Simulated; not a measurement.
The coordinates of a crystal:

```
Mo S
1.0
     3.18413    0.00000    0.00000
    -1.59206    2.75753    0.00000
     0.00000    0.00000   17.33460
Mo S
1 2
Direct
  0.00000 0.00000 0.50000
  0.33333 0.66667 0.58949
  0.33333 0.66667 0.41051
```

Question: Before looking at a picture, describe the arrangement of atoms.

Answer: The formula is MoS₂. Counting shared atoms by their share gives 1 Mo, 2 S, or 3 atoms. Each Mo has six S in a trigonal prismatic arrangement at 2.41 Å. The coordination shell of S holds three Mo in a trigonal pyramidal arrangement at 2.41 Å. Not all metal-metal contacts are counted. The bonds build MoS2 layers parallel to (001).

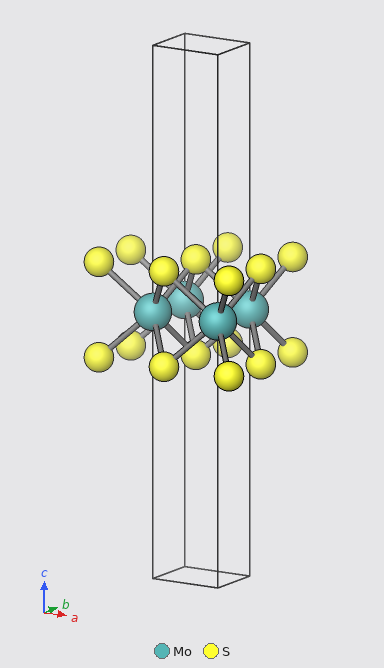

We look at a ball-and-stick model of the crystal slightly off an axis. The frame is the simulation cell; atoms at its boundary are shown with their periodic copies. Some atoms of the next cells are drawn as well.

Source of the structure: a structure listed in the Materials Project. Earlier steps of the study, as a rule a relaxation of our own, may have changed the cell and positions, so they can lie some per cent off the listed ones. The program was used for an electronic-structure calculation on it.

Cost: a run of the PBE+D3(BJ) single point behind this (3 atoms in its input) took 0.85 s on 4 threads of AMD EPYC 9R45 (Zen 5), with a peak memory of 0.48 GiB. Command: `dft run input.yaml --threads 4 --pin off --max-ram 10240MiB --backend cpu --events-out ev --progress --plain --runs-dir out`. The host was shared with other jobs. The program was a development build.
